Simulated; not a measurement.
# The (110) face of TiS (16-atom slab): surface electronic structure

Aim: the bands that angle-resolved photoemission would see on the (110) face of TiS (16-atom slab), and the vacuum level.

Main program and level: unnamed code; DFT, PBEsol, plane-wave PAW, default files, scalar-relativistic.

## Step 1: Starting point

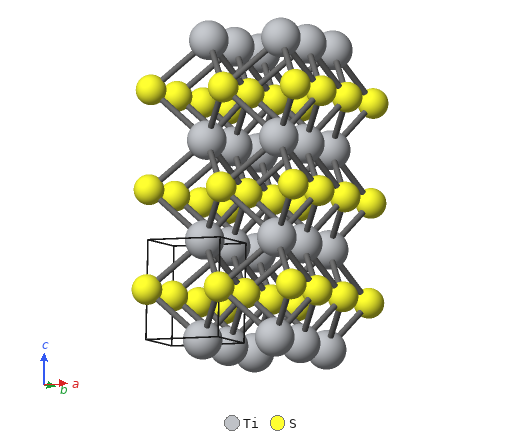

The starting structure, seen from a free direction (titanium light grey, sulfur yellow). 2×3×3 cells are drawn. Bonds to atoms that aren't drawn are left out. Some periodic images of atoms are drawn too.

## Step 2: The crystal that the slab is cut from

The crystal itself, as given and without relaxation, is the reference for what the surface changes.

Input file input.yaml:

```yaml
crystal:
  lattice:
    - [3.2671707815, 0.0, 0.0]
    - [-1.6335853908, 2.8294528953, 0.0]
    - [0.0, 0.0, 3.21706211]
  atoms:
    - { symbol: Ti, position: [0.6666666667, 0.3333333333, 0.0] }
    - { symbol: S, position: [0.0, 0.0, 0.5] }
kpoints:
  mp_grid: { grid: [12, 12, 8] }
scf:
  occupations: { method: fermi_dirac, width: 0.05 }
  n_extra_bands: 4
hamiltonian:
  xc: pbesol
  pseudopotentials: { kind: paw }
output:
  forces: true
  stress: true
```

On the command line:

```console
$ dft run input.yaml --threads 4 --pin off --max-ram 14336MiB --backend cpu --events-out ev --progress --plain --runs-dir out
```

Numbers of over 12 decimals in the logs are rounded to 6 here.

Output:

```text
scf.n_extra_bands = 4 over 9 filled bands (N_el = 18.0): the run solves 13 bands
Engine: dft, aarch64-unknown-linux-gnu
Pseudopotentials: kind: paw
Pseudopotential: Ti, paw, valence charge 12, recommended cutoff 420 eV (normal), Ti.paw
Pseudopotential: S, paw, valence charge 6, recommended cutoff 420 eV (normal), S.paw
Functional definition: PBEsol
  exchange = pbesol_x
  correlation = pbesol_c
Crystal: 2 atoms, lattice volume = 29.740 Å³
Basis set: ecut = 420 eV, 611 PW (Γ), exchange–correlation on 48×48×48 points (8 copies of the dense FFT grid, shifted against one another)
Bands: 13, of which v1, the nominal top of the filled ones, is band 9 counted from 1 (8 counted from 0)
Symmetry: 12 space group operations
Space group: P-6m2 (ITA 187), of the structure as read, at distance tolerance 3.1e-5 Å
k-points: 95 of 1152 (time reversal used)
Non-local potential: Ti, projectors of the file, l = 0: 3, l = 1: 2, l = 2: 3, l = 3: 1
Non-local potential: S, projectors of the file, l = 0: 2, l = 1: 2, l = 2: 2
PAW form: soft (Blöchl's): semilocal exchange-correlation on the pseudo side does not see the compensation charge
PAW frozen core: Ti, regenerated for the run's functional, and the local potential with it (the file was generated under x = pbe(κ = 0.804, μ = 0.219515), c = pbe(β = 0.066725))
PAW frozen core: S, regenerated for the run's functional, and the local potential with it (the file was generated under x = pbe(κ = 0.804, μ = 0.219515), c = pbe(β = 0.066725))
PAW one-centre angular grid: Ti, 590 points (default); XC on 64 Gauss nodes
PAW one-centre angular grid: S, 110 points (default); XC on 64 Gauss nodes
Initial density: superposition of atomic densities (neutral atoms: chi_scale 0, normalization atom), corrected by the library's trained network
Initial wavefunctions: pseudopotential atomic-orbital guess
Functional: x = pbesol(κ = 0.804, μ = 0.123457), c = pbesol(β = 0.046)
SCF iter   1: F=—  HF=-3362.070183 eV  |F-HF|=—  |Δ(HF+E_count)|=         —  Δρ=9.51e-3  dr2=2.37e-2  ethr=1.77e-3  ⟨swp⟩=5.0  Hψ=6679  notcnv=0
preconditioner: auto → none  [metal: Δε(μ)=0.033 eV  Ē_g=8.089 eV  σ=0.050 eV  W_gap=0.16  n_scr=8 (ndim 8)  ℏωp=21.5 eV  f_vac=0.000  D(μ)=0.34/eV (n_scr^D=0)  sad-step TF]
SCF iter   2: F=—  HF=-3362.063949 eV  |F-HF|=—  |Δ(HF+E_count)|=   6.23e-3  Δρ=4.73e-3  dr2=6.30e-3  ethr=1.32e-4  ⟨swp⟩=2.0  Hψ=2366  notcnv=0
SCF iter   3: F=—  HF=-3362.062353 eV  |F-HF|=—  |Δ(HF+E_count)|=   1.60e-3  Δρ=5.00e-4  dr2=3.87e-5  ethr=3.50e-5  ⟨swp⟩=2.4  Hψ=2250  notcnv=0
SCF iter   4: F=—  HF=-3362.062349 eV  |F-HF|=—  |Δ(HF+E_count)|=   4.22e-6  Δρ=8.34e-5  dr2=2.41e-6  ethr=2.15e-7  ⟨swp⟩=2.3  Hψ=2024  notcnv=0
iter 5 did not close the SCF: its close was put off for the readings that it lacked (scf_convergence_deferred on its scf_iter line)
SCF iter   5: F=-3362.062349 eV  HF=-3362.062349 eV  |F-HF|=1.46e-8  |Δ(HF+E_count)|=   2.11e-7  Δρ=1.49e-5  dr2=5.44e-8  ethr=1.34e-8  ⟨swp⟩=2.0  Hψ=1669  notcnv=0
SCF iter   6: F=-3362.062349 eV  HF=-3362.062349 eV  |F-HF|=6.08e-10  |Δ(HF+E_count)|=   1.11e-8  Δρ=2.23e-6  dr2=8.21e-10  ethr=3.02e-10  ⟨swp⟩=2.3  Hψ=4017  notcnv=0
SCF 1 converged in 6 iterations: F = -3362.062349 eV  dr2 = 8.21e-10
  greatest PAW one-centre occupation: 0.999 electrons in one spin orbital (limit 2), on the Ti atom at site 0 (counted from 0), in its partial waves of l = 0
SCF converged after 6 iterations
Free energy (F): -3362.062349 eV
Harris-Foulkes:  -3362.062349 eV  (|F-HF|=6.08e-10)
Internal energy: -3362.059311 eV  (E = F + TS)
E sigma→0 (E₀):  -3362.060830 eV
Entropy (-TS):   -0.003038 eV (-1.519 meV/atom)
Fermi energy:    13.485842 eV
--- Per-component energies (eV) ---
  E_band       = -131.345564
  E_kinetic    = 382.926833
  E_local      = -929.114798  (includes V_loc(G=0)·N_el)
  E_nonlocal   = 37.345626
  E_hartree    = 382.527517
  E_xc         = -195.161714
  E_vxc        = -212.060434  (∫ρ·V_xc dr)
  E_paw        = -1606.761002  (= ΣΔE_a)
  E_vpaw       = -175.498000  (= ΣTr[D̂ρ^β])
  E_aug_tail   = 0.000112  (compensation charges beyond the density's cutoff)
  E_ewald      = -1434.023219
  E_core_change = 0.201334  (= ΣΔE_core)
  E_smearing   = -0.003038  (= −TS)
  E_closure    = -0.000000  (closes the sum)
  Σ components = -3362.062349   (vs F -3362.062349, Δ=0.00e0)
--- Forces (eV/Å), atoms counted from 1 ---
  atom   1  Ti    -0.00000000     0.00000000    -0.00000000
  atom   2  S     -0.00000000     0.00000000    -0.00000000
  max |Σ_I F_I| component: 5.55e-17 eV/Å
--- Stress (GPa, compression-positive) ---
       -5.337219       0.000000      -0.000000
        0.000000      -5.337219       0.000000
       -0.000000       0.000000      -5.989869
  P = ⅓ Tr σ = -5.5548 GPa (-55.548 kbar)
```

Run time: 1.1 s. Hardware: 4 threads of Arm Neoverse V1, shared host; peak memory 0.35 GiB; 3.6 s of CPU time.

Reading the cycles: dr2 is the Hartree energy of the density residual (eV), the measure of convergence; HF is the Harris–Foulkes estimate of the energy, which meets the free energy F at convergence.

This step gave:

```yaml
free_energy: -3362.0623 eV
energy_at_zero_smearing: -3362.0608 eV
smearing_term_ts: 0.003038 eV
fermi_energy: 13.49 eV
symmetry_operations: 12
pressure: -5.555 GPa
```

At this lattice the functional leaves a pressure of -5.6 GPa, which narrows the bands against the functional's own equilibrium.

The run ends at a pressure of -5.55 GPa.

## Step 3: Relaxation

System of this step: TiS. The cell holds 16 atoms: 8 Ti and 8 S. Cell: a = 3.217 Å, b = 5.659 Å, c = 25.435 Å, α = 90.0°, β = 90.0°, γ = 90.0°. It derives from TiS. How the cell was made: stoichiometric; both faces alike. Regions: L1, 2 atoms (1 S and 1 Ti); L2, 2 atoms (1 S and 1 Ti); L3, 2 atoms (1 S and 1 Ti); mid, 4 atoms (2 Ti and 2 S); rest, 6 atoms (3 Ti and 3 S). Vacuum lies along c.

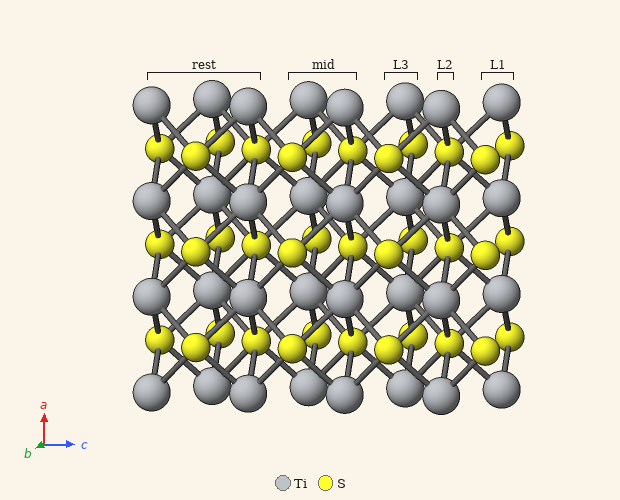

The cell of this step (titanium light grey, sulfur yellow). 3×1×1 cells are drawn. Some periodic images of atoms are drawn too.

The cut or typed positions aren't at rest, and spectra shift with geometry, so the relaxation comes first. 4 atoms are held to stand for the bulk.

Input file input.yaml:

```yaml
crystal:
  lattice:
    - [3.21706211, 0.0, 0.0]
    - [0.0, 5.6589057906, 0.0]
    - [0.0, 0.0, 25.4350977353]
  atoms:
    - { symbol: Ti, position: [0.0, 0.333333333, 0.724789735] }
    - { symbol: S, position: [0.5, 0.0, 0.724789735] }
    - { symbol: Ti, position: [0.0, 0.833333333, 0.660564096] }
    - { symbol: S, position: [0.5, 0.5, 0.660564096] }
    - { symbol: Ti, position: [0.0, 0.333333333, 0.596338458] }
    - { symbol: S, position: [0.5, 0.0, 0.596338458] }
    - { symbol: Ti, position: [0.0, 0.833333333, 0.532112819] }
    - { symbol: S, position: [0.5, 0.5, 0.532112819] }
    - { symbol: Ti, position: [0.0, 0.333333333, 0.467887181] }
    - { symbol: S, position: [0.5, 0.0, 0.467887181] }
    - { symbol: Ti, position: [0.0, 0.833333333, 0.403661542] }
    - { symbol: S, position: [0.5, 0.5, 0.403661542] }
    - { symbol: Ti, position: [0.0, 0.333333333, 0.339435904] }
    - { symbol: S, position: [0.5, 0.0, 0.339435904] }
    - { symbol: Ti, position: [0.0, 0.833333333, 0.275210265] }
    - { symbol: S, position: [0.5, 0.5, 0.275210265] }
kpoints:
  mp_grid: { grid: [10, 6, 1] }
scf:
  occupations: { method: fermi_dirac, width: 0.05 }
  n_extra_bands: 13
hamiltonian:
  xc: pbesol
  pseudopotentials: { kind: paw }
output:
  forces: true
  write_potential: true
  volumetric_format: []
relax:
  f_tol: 0.03
  max_steps: 45
  constraints: [{ sites: [6, 7, 8, 9] }]
```

Output:

```text
[...]
Crystal: 16 atoms, lattice volume = 463.047 Å³
Basis set: ecut = 420 eV, 9085 PW (Γ), exchange–correlation on 48×80×360 points (8 copies of the dense FFT grid, shifted against one another)
Bands: 85, of which v1, the nominal top of the filled ones, is band 72 counted from 1 (71 counted from 0)
Symmetry: 4 space group operations
[...]
k-points: 24 of 60 (time reversal used)
[...]
SCF iter   1: F=—  HF=-26891.488800 eV  |F-HF|=—  |Δ(HF+E_count)|=         —  Δρ=6.82e-3  dr2=2.74e-1  ethr=1.77e-3  ⟨swp⟩=8.5  Hψ=9685  notcnv=0
[...]
SCF iter   7: F=-26891.450054 eV  HF=-26891.450053 eV  |F-HF|=9.65e-7  |Δ(HF+E_count)|=   3.43e-5  Δρ=2.83e-5  dr2=6.60e-6  ethr=1.56e-8  ⟨swp⟩=14.3  Hψ=21076  notcnv=0
SCF 1 converged in 7 iterations: F = -26891.450054 eV  dr2 = 6.60e-6
[...]
relax step   1: F+E_penalty+E_count = -26891.45005431 eV  Δ(F+E_penalty+E_count) = +0.000e0 eV  max|allowed force component| = 1.554e0 eV/Å  Δτ_max = 0.0000 Å  (7 SCF iters, dr2 threshold 2.25e-5 eV, accepted)
[...]
iter 1 solved again at ethr=7.81e-4 eV; its pass at ethr=3.10e-3 eV (dr2=1.12e0 eV) is discarded
[...]
SCF iter   8: F=-26891.974453 eV  HF=-26891.974452 eV  |F-HF|=1.27e-6  |Δ(HF+E_count)|=   4.18e-5  Δρ=2.60e-5  dr2=5.42e-6  ethr=1.01e-8  ⟨swp⟩=14.5  Hψ=21235  notcnv=0
SCF 2 converged in 8 iterations: F = -26891.974453 eV  dr2 = 5.42e-6
relax step   2: F+E_penalty+E_count = -26891.97445338 eV  Δ(F+E_penalty+E_count) = -5.244e-1 eV  max|allowed force component| = 7.286e-1 eV/Å  Δτ_max = 0.1947 Å  (8 SCF iters, dr2 threshold 1.00e-4 eV, accepted)
[...]
SCF iter   7: F=-26892.168230 eV  HF=-26892.168226 eV  |F-HF|=4.16e-6  |Δ(HF+E_count)|=   9.33e-5  Δρ=4.19e-5  dr2=1.37e-5  ethr=2.30e-8  ⟨swp⟩=15.5  Hψ=22098  notcnv=0
SCF 3 converged in 7 iterations: F = -26892.168230 eV  dr2 = 1.37e-5
[...]
relax step   3: F+E_penalty+E_count = -26892.16823008 eV  Δ(F+E_penalty+E_count) = -1.938e-1 eV  max|allowed force component| = 2.334e-1 eV/Å  Δτ_max = 0.1948 Å  (7 SCF iters, dr2 threshold 3.32e-5 eV, accepted)
[...]
relax step   4: F+E_penalty+E_count = -26892.22113986 eV  Δ(F+E_penalty+E_count) = -5.291e-2 eV  max|allowed force component| = 1.176e-1 eV/Å  Δτ_max = 0.1292 Å  (8 SCF iters, dr2 threshold 5.59e-6 eV, accepted)
[...]
relax step   5: F+E_penalty+E_count = -26892.22781286 eV  Δ(F+E_penalty+E_count) = -6.673e-3 eV  max|allowed force component| = 7.812e-2 eV/Å  Δτ_max = 0.0604 Å  (7 SCF iters, dr2 threshold 1.42e-6 eV, accepted)
[...]
relax step   6: F+E_penalty+E_count = -26892.23049465 eV  Δ(F+E_penalty+E_count) = -2.682e-3 eV  max|allowed force component| = 5.448e-3 eV/Å  Δτ_max = 0.0202 Å  (6 SCF iters, dr2 threshold 1.55e-6 eV, accepted)
[...]
SCF iter   3: F=-26892.230495 eV  HF=-26892.230495 eV  |F-HF|=2.13e-8  |Δ(HF+E_count)|=   6.24e-9  Δρ=2.60e-6  dr2=7.18e-8  ethr=6.94e-11  ⟨swp⟩=9.8  Hψ=16525  notcnv=0
SCF 7 converged in 3 iterations: F = -26892.230495 eV  dr2 = 7.18e-8
relax step   7: F+E_penalty+E_count = -26892.23049477 eV  Δ(F+E_penalty+E_count) = -1.159e-7 eV  max|allowed force component| = 5.488e-3 eV/Å  Δτ_max = 0.0000 Å  (3 SCF iters, accepted)
NSCF: frozen V_eff on 24 k-points
the band table was solved once a step of the walk had ended and its energy, with any forces and stress, was formed, with the checks that follow a solve (10442 applications of the Hamiltonian). They found nothing against the state; the energy, forces and stress were not computed again (output.eigenvalues in the input reference)
WARN: The output density's exchange-correlation potential varies sharply where the density is thin. Do not read a vacuum level from v_tot or v_xc, or from such a field of the output density. On a cell that repeats whose density bears no net charge and no dipole along the vacuum's axis use v_es (v_loc + v_h of the components); under efield.dipole_correction with no amplitude use v_es + v_field, which holds any externa [...]
SCF converged after 3 iterations
Free energy (F): -26892.230495 eV
[...]
Internal energy: -26892.157400 eV  (E = F + TS)
E sigma→0 (E₀):  -26892.193947 eV
Entropy (-TS):   -0.073095 eV (-4.568 meV/atom)
Fermi energy:    5.206000 eV
[...]
--- Forces (eV/Å), atoms counted from 1 ---
  atom   1  Ti    -0.00000000    -0.00189714     0.00336592
  atom   2  S     -0.00000000     0.00273155     0.00216199
  atom   3  Ti     0.00000000    -0.00280975    -0.00548775
  atom   4  S     -0.00000000     0.00414666     0.00492503
  atom   5  Ti     0.00000000    -0.00314191    -0.00364226
  atom   6  S     -0.00000000    -0.00339674    -0.00264560
  atom   7  Ti    -0.00000000    -0.05503180    -0.13393335
  atom   8  S     -0.00000000     0.05940381    -0.21174858
  atom   9  Ti    -0.00000000    -0.05503180     0.13393335
  atom  10  S     -0.00000000     0.05940381     0.21174858
  atom  11  Ti     0.00000000    -0.00314191     0.00364226
  atom  12  S     -0.00000000    -0.00339674     0.00264560
  atom  13  Ti     0.00000000    -0.00280975     0.00548775
  atom  14  S     -0.00000000     0.00414666    -0.00492503
  atom  15  Ti    -0.00000000    -0.00189714    -0.00336592
  atom  16  S     -0.00000000     0.00273155    -0.00216199
  max |Σ_I F_I| component: 9.34e-6 eV/Å
--- Band table (eV; the first three rows and the last of 24) ---
  k-point 0: bands = [... 68 lower, 4.6571, 4.6634, 4.9745, 5.0446, 5.2149, 5.2599, 5.5344, 5.6736, ... 9 higher]
  k-point 1: bands = [... 68 lower, 4.3431, 4.6269, 4.9131, 5.0828, 5.3278, 5.3663, 5.3881, 5.6005, ... 9 higher]
  k-point 2: bands = [... 68 lower, 3.8806, 4.3193, 4.4973, 4.6631, 5.4620, 5.5429, 5.6015, 5.6215, ... 9 higher]
  k-point 23: bands = [... 68 lower, 4.4631, 4.4631, 4.8339, 4.8339, 5.3005, 5.3005, 6.2107, 6.2107, ... 9 higher]
--- Relaxed structure (7 steps of the walk, 7 accepted, 0 SCFs on fresh bases) ---
  F+E_penalty+E_count = -26892.23049477 eV   max|allowed force component| = 5.488e-3 eV/Å
  atoms:
    - { symbol: Ti, position: [-1.5390837224313842e-17, 0.280794, 0.706568] }
    - { symbol: S, position: [0.500000, -0.017551, 0.726244] }
    - { symbol: Ti, position: [1.0625955213789938e-18, 0.836961, 0.658176] }
    - { symbol: S, position: [0.500000, 0.503111, 0.657717] }
    - { symbol: Ti, position: [-8.531056728623147e-19, 0.330421, 0.594570] }
    - { symbol: S, position: [0.500000, -0.00139004, 0.594386] }
    - { symbol: Ti, position: [0.0, 0.833333, 0.532112819] }
    - { symbol: S, position: [0.500000, 0.5, 0.532112819] }
    - { symbol: Ti, position: [0.0, 0.333333, 0.467887] }
    - { symbol: S, position: [0.500000, 0.0, 0.467887] }
    - { symbol: Ti, position: [-8.53105672862312e-19, 0.830421, 0.405430] }
    - { symbol: S, position: [0.500000, 0.498610, 0.405614] }
    - { symbol: Ti, position: [1.0625955213789952e-18, 0.336961, 0.341824] }
    - { symbol: S, position: [0.500000, 0.00311063, 0.342283] }
    - { symbol: Ti, position: [-1.5390837224313845e-17, 0.780794, 0.293432] }
    - { symbol: S, position: [0.500000, 0.482449, 0.273756] }
```

Run time: 3.8 min. Hardware: 4 threads; peak memory 1.6 GiB.

Step by step:

| step | energy less that of the first step (eV) | largest force component (eV/Å) |
| --- | --- | --- |
| 1 | 0.0000 | 1.5537 |
| 2 | -0.5244 | 0.7286 |
| 3 | -0.7182 | 0.2334 |
| 4 | -0.7711 | 0.1176 |
| 5 | -0.7778 | 0.0781 |
| 6 | -0.7804 | 0.0054 |
| 7 | -0.7804 | 0.0055 |

Forces are held to the 4 operations that the run works with; a distortion that breaks them can't arise in this run.

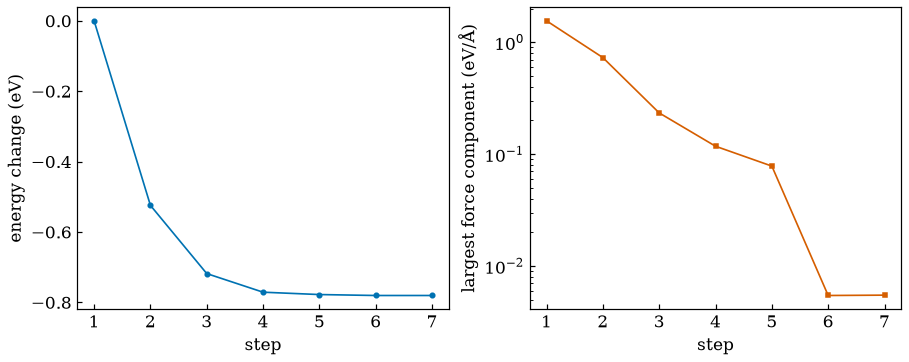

Energy and largest force along the relaxation.

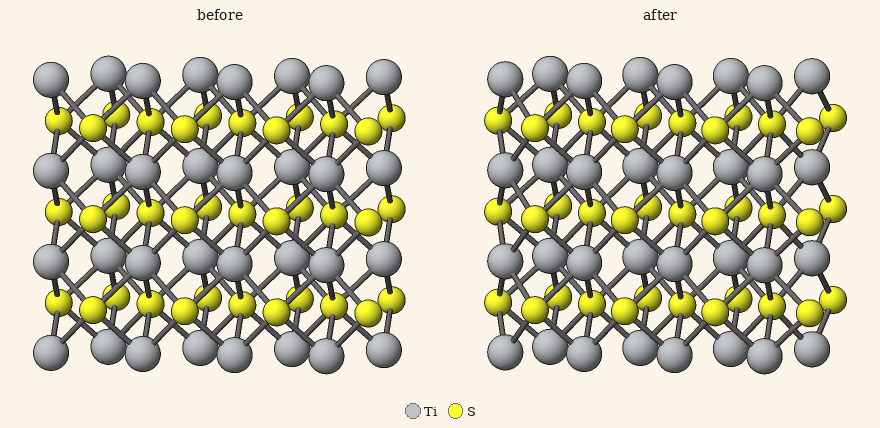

The structure before and after the relaxation, drawn at the same scale.

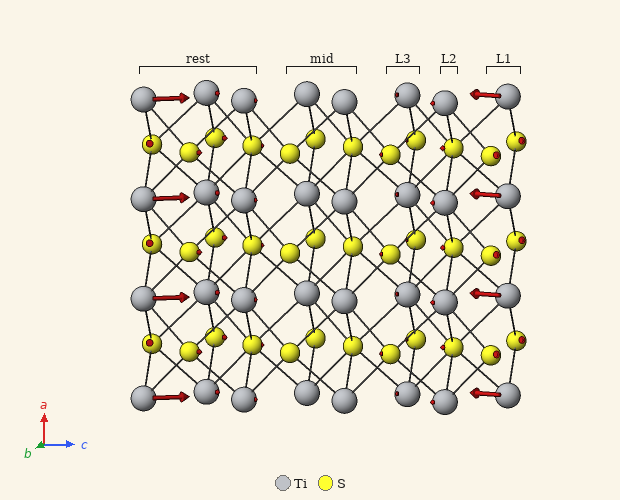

Displacements in the relaxation, exaggerated; the longest in the cell stands for 0.55 Å. 3×1×1 cells are drawn. Some periodic images of atoms are drawn too.

The atoms that moved most (Å):

| atom | dx | dy | dz | length |
| --- | --- | --- | --- | --- |
| Ti15 | 0.000 | -0.297 | 0.463 | 0.551 |
| Ti1 | 0.000 | -0.297 | -0.463 | 0.551 |
| S2 | 0.000 | -0.099 | 0.037 | 0.106 |
| S16 | 0.000 | -0.099 | -0.037 | 0.106 |
| S14 | 0.000 | 0.018 | 0.072 | 0.075 |
| S4 | 0.000 | 0.018 | -0.072 | 0.075 |
| Ti3 | 0.000 | 0.021 | -0.061 | 0.064 |
| Ti13 | 0.000 | 0.021 | 0.061 | 0.064 |

This step gave:

- free energy: -26892.2305 eV
- energy at zero smearing: -26892.1939 eV
- smearing term TS: 0.07310 eV
- Fermi energy: 5.206 eV
- symmetry operations: 4
- work function, upper face: 3.666 eV
- work function, lower face: 3.666 eV

Moves this large partly reflect the lattice, which isn't this functional's own: the parent crystal stands at -5.6 GPa.

(Part 1 of 3 ends here.)

[Logs are printed without paths, hosts, clocks, repeated set-up lines and the standing remarks that a program may print on its own settings, such as how far it seeks lower states.]

[Hosts, paths, dates, database ids (printed as entryN), source tags and the programs' standing remarks are cut or masked in the printed files.]

[Maps of the electrostatic potential energy from the program leave out the sawtooth potential of an applied field or a dipole correction, so their vacuum need not be flat; work functions include it.]
